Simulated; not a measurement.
# Na interstitial in La₂O₃: how the atoms around it move

A Na interstitial in La₂O₃, a crystal with space group P3̄m1: charge state +1, in a supercell of 91 atoms. The atoms were relaxed with PBEsol.

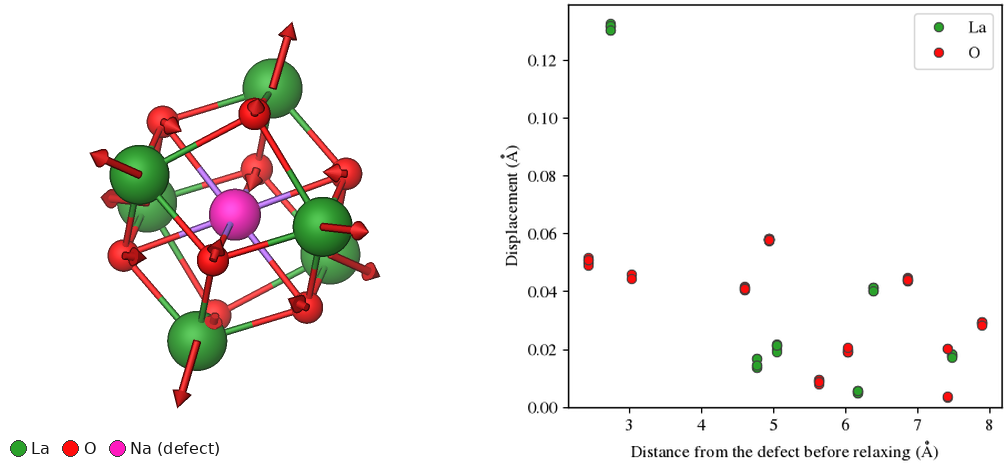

Left: the surroundings of the defect before relaxing, with arrows 11 times as long as the displacements. Right: how far each other atom moves.

The nearest neighbours of the Na atom are six O. Their distance from it shrinks from 2.42 to 2.38 Å on average. The largest displacement of another atom is 0.13 Å; beyond 5.9 Å, half the shortest distance between a defect and its periodic image, no atom moves by more than 0.05 Å.

Cost of the run (relaxation of atoms, PBEsol, NaLa36O54, 91 atoms, charge +1, k-mesh 1×1×1, cutoff 420 eV): 5.1 min of wall time on 4 threads of Arm Neoverse V1, shared host.
